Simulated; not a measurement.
**C2H2 with N2: superposition error and deformation**

Aim: split the binding of a pair into the counterpoise interaction, the basis-set superposition error and the cost of deforming the fragments.

Program: an electronic-structure code, Gaussian basis. Level of theory: PBE0-D4 structures, single points in def2-TZVPPD. These are calculated values, not measurements.

Levels: PBE-D4, revPBE-D4, BLYP-D4, r2SCAN-D4, B97M-V, PBE0-D4, B3LYP-D4, HSE06-D4, wB97X-V, wB97M-V, B2PLYP, Hartree-Fock, MP2, CCSD, CCSD(T).

Correlated methods freeze the cores. B3LYP uses VWN-RPA correlation. B2PLYP carries no dispersion term here.

23 further runs of the same task are left out: 23 set aside as unsound or not needed.

## 1. Where the work starts

The relaxed pair: 6 atoms, charge 0, spin multiplicity 1.

Atoms are counted from 1 here; the program's logs count them from 0.

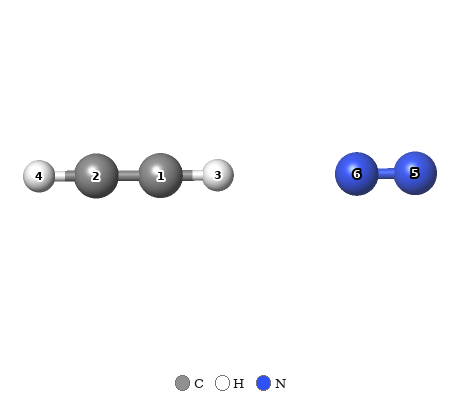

Start geometry, drawn with carbon grey, hydrogen white, nitrogen blue; atoms are numbered from 1 in the order of the file.

Geometry (Å):

```
C     0.0048    0.0059   -1.0028
C     0.0139    0.0115   -2.2001
H    -0.0037    0.0011    0.0628
H     0.0224    0.0163   -3.2648
N    -0.0205   -0.0210    3.7470
N    -0.0170   -0.0138    2.6578
```

Atoms 1 to 4 are fragment A (C2H2), the rest fragment B (N2). From earlier runs, pair energy (eV) and counterpoise interaction (kJ/mol):

| method | E(pair) | interaction |
| --- | --- | --- |
| PBE-D4 | -5080.56835 | -3.66 |
| revPBE-D4 | -5085.67323 | -2.26 |
| BLYP-D4 | -5085.79611 | -2.18 |
| r2SCAN-D4 | -5083.65502 | -1.91 |
| B97M-V | -5086.22648 | -3.23 |
| PBE0-D4 | -5080.54315 | -3.30 |
| B3LYP-D4 | -5086.97883 | -2.68 |
| HSE06-D4 | -5080.27271 | -3.36 |
| wB97X-V | -5085.10952 | -2.95 |
| wB97M-V | -5085.23945 | -2.70 |
| B2PLYP | -5083.03527 | -2.22 |
| MP2 | -5075.58223 | -3.32 |
| CCSD(T) | -5076.82990 | -2.98 |

First each fragment is run alone in its own basis, frozen in the shape it has in the pair (a, b).

## 2. CCSD(T)/def2-TZVPPD

Contents of a/in.yaml:

```yaml
crystal:
  periodic: [false, false, false]
  atoms:
    - {symbol: C, position_ang: [0.004810, 0.005900, -1.002812]}
    - {symbol: C, position_ang: [0.013936, 0.011503, -2.200122]}
    - {symbol: H, position_ang: [-0.003684, 0.001061, 0.062810]}
    - {symbol: H, position_ang: [0.022448, 0.016330, -3.264776]}
basis:
  gaussian: {orbitals: "def2-TZVPPD.json"}
correlation: {method: ccsd_t}
```

Contents of b/in.yaml:

```yaml
crystal:
  periodic: [false, false, false]
  atoms:
    - {symbol: N, position_ang: [-0.020472, -0.020992, 3.746957]}
    - {symbol: N, position_ang: [-0.017039, -0.013801, 2.657842]}
basis:
  gaussian: {orbitals: "def2-TZVPPD.json"}
correlation: {method: ccsd_t}
```

The basis file named in the input lies beside it (Basis Set Exchange, JSON).

No record of the launch command was kept for these runs.

Output in a:

```text
Functional definition: HF
  name "HF"
  cite "Fock, Z. Phys. 61, 126 (1930) doi:10.1007/BF01340294"
  parent pbe
  exchange = exact_x
  correlation = 0
628 factors; integrals over basis functions are off by at most 1.3e-3 eV
mean field evaluation 1: about -2089.7945 eV, gradient 2.4e1 eV
mean field evaluation 2: about -2089.7960 eV, gradient 2.4e1 eV
mean field evaluation 4: about -2091.2493 eV, gradient 1.8e0 eV
mean field evaluation 8: about -2091.2599 eV, gradient 5.2e-5 eV
mean field evaluation 16: about -2091.2599 eV, gradient 1.1e-6 eV
mean field -2091.25987755 eV, -76.8523829930 hartree, gradient 1.1e-6 eV, S^2 0.000000; 0 other end points of the search recorded, 0 dependent functions left out
2 core orbitals not correlated: weight in the atoms' cores, before any rotation towards them, 1.000 or more for the frozen orbitals, at most 0.000 for the correlated occupied ones
reference -2091.25987755 eV, -76.8523829930 hartree; 5, 5 occupied and 101, 101 virtual orbitals, 628 factors
second order -8.40427166 eV of doubles, -0.00000000 eV of singles
cycle   1  -8.41763059 eV  change   -1.3e-2 eV  update   7.1e-2
cycle   2  -8.67594789 eV  change   -2.6e-1 eV  update   2.2e-2
cycle   3  -8.73492661 eV  change   -5.9e-2 eV  update   1.1e-2
cycle   4  -8.73780786 eV  change   -2.9e-3 eV  update   3.0e-3
cycle   5  -8.73953349 eV  change   -1.7e-3 eV  update   8.0e-4
cycle   6  -8.73968894 eV  change   -1.6e-4 eV  update   2.0e-4
cycle   7  -8.73975685 eV  change   -6.8e-5 eV  update   4.3e-5
cycle   8  -8.73978006 eV  change   -2.3e-5 eV  update   1.3e-5
cycle   9  -8.73977851 eV  change    1.6e-6 eV  update   3.1e-6
perturbative correction -0.44298708 eV, -0.0162794750 hartree
Total energy: -2100.44264314 eV, -77.1898434043 hartree
```

b printed:

```text
[... 6 set-up lines as earlier in the session ...]
478 factors; integrals over basis functions are off by at most 8.4e-4 eV
mean field evaluation 1: about -2965.4617 eV, gradient 1.1e1 eV
mean field evaluation 2: about -2965.4642 eV, gradient 1.1e1 eV
mean field evaluation 4: about -2965.7667 eV, gradient 4.6e-1 eV
mean field evaluation 8: about -2965.7673 eV, gradient 3.3e-5 eV
mean field evaluation 16: about -2965.7673 eV, gradient 7.0e-7 eV
mean field -2965.76730267 eV, -108.9899381038 hartree, gradient 7.0e-7 eV, S^2 0.000000; 0 other end points of the search recorded, 0 dependent functions left out
2 core orbitals not correlated: weight in the atoms' cores, before any rotation towards them, 1.000 or more for the frozen orbitals, at most 0.000 for the correlated occupied ones
reference -2965.76730267 eV, -108.9899381038 hartree; 5, 5 occupied and 67, 67 virtual orbitals, 478 factors
second order -10.10263328 eV of doubles, -0.00000000 eV of singles
cycle   1  -9.66107041 eV  change    4.4e-1 eV  update   8.1e-2
cycle   2  -10.01270834 eV  change   -3.5e-1 eV  update   2.4e-2
cycle   3  -10.07467551 eV  change   -6.2e-2 eV  update   9.8e-3
cycle   4  -10.07750606 eV  change   -2.8e-3 eV  update   2.3e-3
cycle   5  -10.07937285 eV  change   -1.9e-3 eV  update   5.8e-4
cycle   6  -10.07939347 eV  change   -2.1e-5 eV  update   1.2e-4
cycle   7  -10.07947048 eV  change   -7.7e-5 eV  update   2.6e-5
cycle   8  -10.07947704 eV  change   -6.6e-6 eV  update   6.6e-6
perturbative correction -0.49626877 eV, -0.0182375407 hartree
Total energy: -2976.34304848 eV, -109.3785895938 hartree
```

Wall times: 1.2 s (a), 0.65 s (b) on 2 threads, shared host; peak memory 0.4 GiB.

## 3. Relaxing C2H2 alone

Contents of relax-a/in.yaml:

```yaml
crystal:
  periodic: [false, false, false]
  atoms:
    - {symbol: C, position_ang: [0.004810, 0.005900, -1.002812]}
    - {symbol: C, position_ang: [0.013936, 0.011503, -2.200122]}
    - {symbol: H, position_ang: [-0.003684, 0.001061, 0.062810]}
    - {symbol: H, position_ang: [0.022448, 0.016330, -3.264776]}
basis:
  gaussian: {orbitals: def2-TZVP}
hamiltonian: {xc: pbe0, dispersion: d4}
relax: {f_tol: 0.005, max_steps: 200}
```

Standard output:

```text
Functional definition: PBE0
  name "PBE0"
  cite "Adamo & Barone, J. Chem. Phys. 110, 6158 (1999) doi:10.1063/1.478522"
  cite "Perdew, Burke & Ernzerhof, Phys. Rev. Lett. 77, 3865 (1996) doi:10.1103/PhysRevLett.77.3865"
[... 1 set-up line as earlier in the session ...]
  parameter a = 0.25
  parameter kappa = 0.804
  parameter beta = 0.06672455060314922
  exchange = (1 - a)*pbe_x(kappa = kappa, mu = beta*pi^2/3) + a*exact_x
  correlation = pbe_c(beta = beta)
448 factors; their error is unknown
mean field evaluation 1: about -2098.2846 eV, gradient 4.1e1 eV
mean field evaluation 2: about -2098.5107 eV, gradient 3.8e1 eV
mean field evaluation 4: about -2102.2469 eV, gradient 1.3e-1 eV
mean field evaluation 8: about -2102.2467 eV, gradient 3.7e-1 eV
mean field -2102.24684765 eV, -77.2561466970 hartree, gradient 1.8e-5 eV, S^2 0.000000; 0 other end points of the search recorded, 0 dependent functions left out
the calculation of the forces begins
reference -2102.24686885 eV, -77.2561474760 hartree; 7, 7 occupied and 67, 67 virtual orbitals, 448 factors
relax step   1: F+E_penalty+E_count = -2102.27094828 eV  Δ(F+E_penalty+E_count) = +0.000e0 eV  max|allowed force component| = 4.009e-2 eV/Å  Δτ_max = 0.0000 Å  (24 SCF iters, accepted)
these checks for a lower state are left out or cut short: starts, cluster_reference, orbital_swaps, neighbouring_geometries, increment
448 factors; their error is unknown
mean field evaluation 16: about -2102.2468 eV, gradient 3.8e-1 eV
mean field -2102.24687012 eV, -77.2561475227 hartree, gradient 1.1e-5 eV, S^2 0.000000; 0 other end points of the search recorded, 0 dependent functions left out
the calculation of the forces begins
reference -2102.24689131 eV, -77.2561483016 hartree; 7, 7 occupied and 67, 67 virtual orbitals, 448 factors
relax step   2: F+E_penalty+E_count = -2102.27097120 eV  Δ(F+E_penalty+E_count) = -2.292e-5 eV  max|allowed force component| = 9.142e-3 eV/Å  Δτ_max = 0.0007 Å  (30 SCF iters, accepted)
these checks for a lower state are left out or cut short: starts, cluster_reference, orbital_swaps, neighbouring_geometries, increment
448 factors; their error is unknown
mean field -2102.24687093 eV, -77.2561475525 hartree, gradient 1.0e-5 eV, S^2 0.000000; 0 other end points of the search recorded, 0 dependent functions left out
the calculation of the forces begins
reference -2102.24689212 eV, -77.2561483313 hartree; 7, 7 occupied and 67, 67 virtual orbitals, 448 factors
relax step   3: F+E_penalty+E_count = -2102.27097202 eV  Δ(F+E_penalty+E_count) = -8.138e-7 eV  max|allowed force component| = 8.025e-4 eV/Å  Δτ_max = 0.0001 Å  (30 SCF iters, accepted)
448 factors; their error is unknown
mean field evaluation 32: about -2102.2468 eV, gradient 3.7e-1 eV
mean field -2102.24687093 eV, -77.2561475525 hartree, gradient 1.6e-5 eV, S^2 0.000000; 1 other end points of the search recorded, 0 dependent functions left out
the calculation of the forces begins
reference -2102.24689212 eV, -77.2561483313 hartree; 7, 7 occupied and 67, 67 virtual orbitals, 448 factors
Total energy: -2102.27099321 eV, -77.2570340300 hartree
Atom 0 at     0.004789     0.005908    -1.002744 Å, force    -0.000771     0.000306    -0.000326 eV/Å
Atom 1 at     0.013958     0.011491    -2.199705 Å, force     0.000802    -0.000318     0.000237 eV/Å
Atom 2 at    -0.003671     0.001063     0.061952 Å, force     0.000267    -0.000106     0.000139 eV/Å
Atom 3 at     0.022434     0.016332    -3.264403 Å, force    -0.000299     0.000118    -0.000050 eV/Å
Dipole moment:     0.000003    -0.000001    -0.000000 e Å
```

Wall time 1.1 s (2 threads, shared host); peak memory 0.11 GiB.

Along the way:

| step | energy from step 1 (eV) | largest force component (eV/Å) |
| --- | --- | --- |
| 1 | 0.0000 | 0.0401 |
| 2 | 0.0000 | 0.0091 |
| 3 | 0.0000 | 0.0008 |

Distances of close pairs at the start and the end, largest changes first:

| bond | before (Å) | after (Å) | change (Å) |
| --- | --- | --- | --- |
| C1–H3 | 1.066 | 1.065 | -0.001 |
| C1–C2 | 1.197 | 1.197 | -0.000 |
| C2–H4 | 1.065 | 1.065 | +0.000 |

## 4. Relaxing N2 alone

Contents of relax-b/in.yaml:

```yaml
crystal:
  periodic: [false, false, false]
  atoms:
    - {symbol: N, position_ang: [-0.020472, -0.020992, 3.746957]}
    - {symbol: N, position_ang: [-0.017039, -0.013801, 2.657842]}
basis:
  gaussian: {orbitals: def2-TZVP}
hamiltonian: {xc: pbe0, dispersion: d4}
relax: {f_tol: 0.005, max_steps: 200}
```

Standard output:

```text
[... 10 set-up lines as earlier in the session ...]
310 factors; their error is unknown
mean field evaluation 1: about -2977.2090 eV, gradient 2.3e1 eV
mean field evaluation 2: about -2977.7431 eV, gradient 1.5e1 eV
mean field evaluation 4: about -2978.1695 eV, gradient 6.8e-2 eV
mean field evaluation 8: about -2978.1854 eV, gradient 3.4e-3 eV
mean field -2978.18539778 eV, -109.4462946819 hartree, gradient 3.9e-6 eV, S^2 0.000000; 0 other end points of the search recorded, 0 dependent functions left out
the calculation of the forces begins
reference -2978.18541350 eV, -109.4462952596 hartree; 7, 7 occupied and 55, 55 virtual orbitals, 310 factors
relax step   1: F+E_penalty+E_count = -2978.19338704 eV  Δ(F+E_penalty+E_count) = +0.000e0 eV  max|allowed force component| = 5.333e-2 eV/Å  Δτ_max = 0.0000 Å  (22 SCF iters, accepted)
these checks for a lower state are left out or cut short: starts, cluster_reference, orbital_swaps, neighbouring_geometries, increment
310 factors; their error is unknown
mean field evaluation 16: about -2978.1853 eV, gradient 2.5e-1 eV
mean field -2978.18540642 eV, -109.4462949993 hartree, gradient 4.7e-6 eV, S^2 0.000000; 0 other end points of the search recorded, 0 dependent functions left out
the calculation of the forces begins
reference -2978.18542214 eV, -109.4462955771 hartree; 7, 7 occupied and 55, 55 virtual orbitals, 310 factors
relax step   2: F+E_penalty+E_count = -2978.19339567 eV  Δ(F+E_penalty+E_count) = -8.629e-6 eV  max|allowed force component| = 9.923e-3 eV/Å  Δτ_max = 0.0002 Å  (28 SCF iters, accepted)
these checks for a lower state are left out or cut short: starts, cluster_reference, orbital_swaps, neighbouring_geometries, increment
310 factors; their error is unknown
mean field -2978.18540673 eV, -109.4462950107 hartree, gradient 4.7e-6 eV, S^2 0.000000; 0 other end points of the search recorded, 0 dependent functions left out
the calculation of the forces begins
reference -2978.18542245 eV, -109.4462955884 hartree; 7, 7 occupied and 55, 55 virtual orbitals, 310 factors
relax step   3: F+E_penalty+E_count = -2978.19339598 eV  Δ(F+E_penalty+E_count) = -3.099e-7 eV  max|allowed force component| = 7.615e-6 eV/Å  Δτ_max = 0.0000 Å  (28 SCF iters, accepted)
310 factors; their error is unknown
mean field evaluation 32: about -2978.1853 eV, gradient 2.5e-1 eV
mean field -2978.18540673 eV, -109.4462950107 hartree, gradient 4.7e-6 eV, S^2 0.000000; 1 other end points of the search recorded, 0 dependent functions left out
the calculation of the forces begins
reference -2978.18542245 eV, -109.4462955884 hartree; 7, 7 occupied and 55, 55 virtual orbitals, 310 factors
Total energy: -2978.19341170 eV, -109.4465891880 hartree
Atom 0 at    -0.020473    -0.020993     3.747125 Å, force     0.000000     0.000000    -0.000008 eV/Å
Atom 1 at    -0.017038    -0.013800     2.657674 Å, force    -0.000000    -0.000000     0.000008 eV/Å
Dipole moment:    -0.000000    -0.000000    -0.000000 e Å
```

Run time: 1.1 s. Hardware: 2 threads, shared host.

Step by step:

| step | energy from step 1 (eV) | largest force component (eV/Å) |
| --- | --- | --- |
| 1 | 0.0000 | 0.0533 |
| 2 | 0.0000 | 0.0099 |
| 3 | 0.0000 | 0.0000 |

The bond:

| bond | before (Å) | after (Å) | change (Å) |
| --- | --- | --- | --- |
| N1–N2 | 1.089 | 1.089 | +0.000 |

## 5. CCSD(T)/def2-TZVPPD

Contents of free-a/in.yaml:

```yaml
crystal:
  periodic: [false, false, false]
  atoms:
    - {symbol: C, position_ang: [0.004789, 0.005908, -1.002744]}
    - {symbol: C, position_ang: [0.013958, 0.011491, -2.199705]}
    - {symbol: H, position_ang: [-0.003671, 0.001063, 0.061952]}
    - {symbol: H, position_ang: [0.022434, 0.016332, -3.264403]}
basis:
  gaussian: {orbitals: "def2-TZVPPD.json"}
correlation: {method: ccsd_t}
```

Contents of free-b/in.yaml:

```yaml
crystal:
  periodic: [false, false, false]
  atoms:
    - {symbol: N, position_ang: [-0.020473, -0.020993, 3.747125]}
    - {symbol: N, position_ang: [-0.017038, -0.013800, 2.657674]}
basis:
  gaussian: {orbitals: "def2-TZVPPD.json"}
correlation: {method: ccsd_t}
```

Log of free-a:

```text
[... 6 set-up lines as earlier in the session ...]
630 factors; integrals over basis functions are off by at most 8.5e-4 eV
mean field evaluation 1: about -2089.7948 eV, gradient 2.4e1 eV
mean field evaluation 2: about -2089.7963 eV, gradient 2.4e1 eV
mean field evaluation 4: about -2091.2504 eV, gradient 1.8e0 eV
mean field evaluation 8: about -2091.2610 eV, gradient 5.4e-5 eV
mean field evaluation 16: about -2091.2610 eV, gradient 1.4e-6 eV
mean field -2091.26096196 eV, -76.8524228445 hartree, gradient 1.4e-6 eV, S^2 0.000000; 0 other end points of the search recorded, 0 dependent functions left out
2 core orbitals not correlated: weight in the atoms' cores, before any rotation towards them, 1.000 or more for the frozen orbitals, at most 0.000 for the correlated occupied ones
reference -2091.26096196 eV, -76.8524228445 hartree; 5, 5 occupied and 101, 101 virtual orbitals, 630 factors
second order -8.40276563 eV of doubles, -0.00000000 eV of singles
cycle   1  -8.41673153 eV  change   -1.4e-2 eV  update   7.1e-2
cycle   2  -8.67482110 eV  change   -2.6e-1 eV  update   2.2e-2
cycle   3  -8.73370469 eV  change   -5.9e-2 eV  update   1.1e-2
cycle   4  -8.73657069 eV  change   -2.9e-3 eV  update   3.0e-3
cycle   5  -8.73829250 eV  change   -1.7e-3 eV  update   8.0e-4
cycle   6  -8.73844741 eV  change   -1.5e-4 eV  update   2.0e-4
cycle   7  -8.73851523 eV  change   -6.8e-5 eV  update   4.3e-5
cycle   8  -8.73853869 eV  change   -2.3e-5 eV  update   1.3e-5
cycle   9  -8.73853687 eV  change    1.8e-6 eV  update   3.1e-6
perturbative correction -0.44269751 eV, -0.0162688334 hartree
Total energy: -2100.44219634 eV, -77.1898269846 hartree
```

Output in free-b:

```text
[... 6 set-up lines as earlier in the session ...]
478 factors; integrals over basis functions are off by at most 8.4e-4 eV
mean field evaluation 1: about -2965.4604 eV, gradient 1.1e1 eV
mean field evaluation 2: about -2965.4629 eV, gradient 1.1e1 eV
mean field evaluation 4: about -2965.7653 eV, gradient 4.6e-1 eV
mean field evaluation 8: about -2965.7659 eV, gradient 3.4e-5 eV
mean field evaluation 16: about -2965.7659 eV, gradient 7.1e-7 eV
mean field -2965.76591274 eV, -108.9898870250 hartree, gradient 7.1e-7 eV, S^2 0.000000; 0 other end points of the search recorded, 0 dependent functions left out
2 core orbitals not correlated: weight in the atoms' cores, before any rotation towards them, 1.000 or more for the frozen orbitals, at most 0.000 for the correlated occupied ones
reference -2965.76591274 eV, -108.9898870250 hartree; 5, 5 occupied and 67, 67 virtual orbitals, 478 factors
second order -10.10511065 eV of doubles, -0.00000000 eV of singles
cycle   1  -9.66228392 eV  change    4.4e-1 eV  update   8.1e-2
cycle   2  -10.01434287 eV  change   -3.5e-1 eV  update   2.4e-2
cycle   3  -10.07639138 eV  change   -6.2e-2 eV  update   9.8e-3
cycle   4  -10.07923815 eV  change   -2.8e-3 eV  update   2.3e-3
cycle   5  -10.08110902 eV  change   -1.9e-3 eV  update   5.8e-4
cycle   6  -10.08113014 eV  change   -2.1e-5 eV  update   1.2e-4
cycle   7  -10.08120719 eV  change   -7.7e-5 eV  update   2.6e-5
cycle   8  -10.08121429 eV  change   -7.1e-6 eV  update   6.6e-6
perturbative correction -0.49661285 eV, -0.0182501858 hartree
Total energy: -2976.34373988 eV, -109.3786150025 hartree
```

Wall times: 1.2 s (free-a), 0.55 s (free-b) on 2 threads, shared host; peak memory 0.4 GiB.

## 6. The split

| method | interaction with counterpoise (kJ/mol) | without | superposition error | deformation | binding energy |
| --- | --- | --- | --- | --- | --- |
| PBE-D4 | -3.66 | -4.01 | 0.36 | 0.01 | -3.65 |
| revPBE-D4 | -2.26 | -2.62 | 0.36 | 0.01 | -2.25 |
| BLYP-D4 | -2.18 | -2.57 | 0.40 | 0.02 | -2.15 |
| r2SCAN-D4 | -1.91 | -2.14 | 0.23 | 0.02 | -1.89 |
| B97M-V | -3.23 | -3.42 | 0.19 | 0.04 | -3.19 |
| PBE0-D4 | -3.30 | -3.54 | 0.25 | 0.00 | -3.30 |
| B3LYP-D4 | -2.68 | -2.98 | 0.30 | 0.02 | -2.66 |
| HSE06-D4 | -3.36 | -3.60 | 0.24 | 0.00 | -3.36 |
| wB97X-V | -2.95 | -3.20 | 0.25 | 0.01 | -2.94 |
| wB97M-V | -2.70 | -2.93 | 0.23 | 0.02 | -2.69 |
| B2PLYP | -2.22 | -2.76 | 0.54 | 0.04 | -2.18 |
| Hartree-Fock | -0.40 | -0.52 | 0.12 | -0.03 | -0.43 |
| MP2 | -3.32 | -4.65 | 1.32 | 0.06 | -3.26 |
| CCSD | -2.56 | -3.74 | 1.18 | 0.02 | -2.54 |
| CCSD(T) | -2.98 | -4.27 | 1.28 | 0.02 | -2.96 |

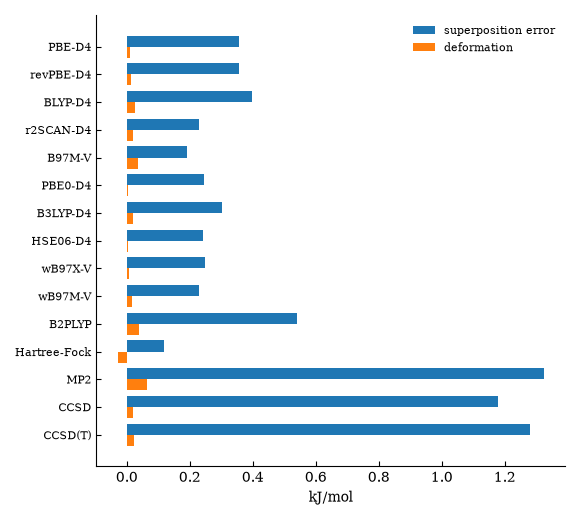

Superposition error and deformation energy by method.

## 7. Outcome

| quantity | value |
| --- | --- |
| interaction, CCSD(T) | -2.98 kJ/mol |
| superposition error | 1.28 kJ/mol |
| deformation | 0.02 kJ/mol |
| binding energy | -2.96 kJ/mol |

In this basis the superposition error is 1.28 kJ/mol for CCSD(T) and 0.28 kJ/mol on average for the plain functionals: correlated methods borrow far more, since they need many more functions to converge. Deformation takes back 1 % of the interaction. The free shapes are PBE0-D4 minima, so other methods can show a small negative deformation energy.
